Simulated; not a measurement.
# How the atoms sit in Li₆WO₆

Li₆WO₆ (space group R3̄, No. 148); a = 5.694 Å and c = 13.517 Å. The picture shows the structure after relaxing cell and atoms with PBEsol.

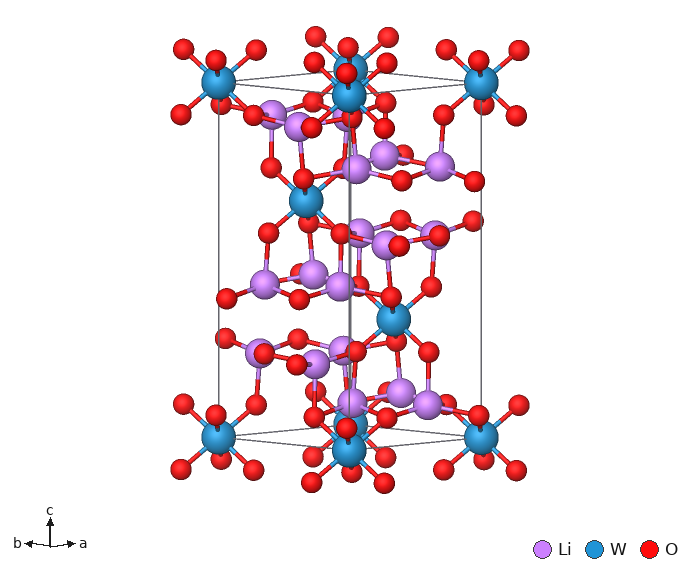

Thin lines mark the conventional cell. Atoms beyond the cell are drawn where they complete the neighbours of those inside.

Each Li has four O neighbours, one at 1.90 Å and three at 1.99–2.04 Å. Each W has six O neighbours, 1.93 Å away, at the corners of a regular octahedron. No two WO₆ octahedra have an atom in common. Each O is bound to four Li and one W. Taken together, the bonds run through the whole crystal in three dimensions.

With 3 formula units in a cell of 379.6 Å³ the density is 4.22 g/cm³. The run says nothing on whether this crystal structure is the stable one.

The run (cell relaxation, PBEsol, Li6WO6, 13 atoms, k-mesh 6×6×6, cutoff 420 eV) took 60 s on 1 thread of Arm Neoverse V2, shared host.
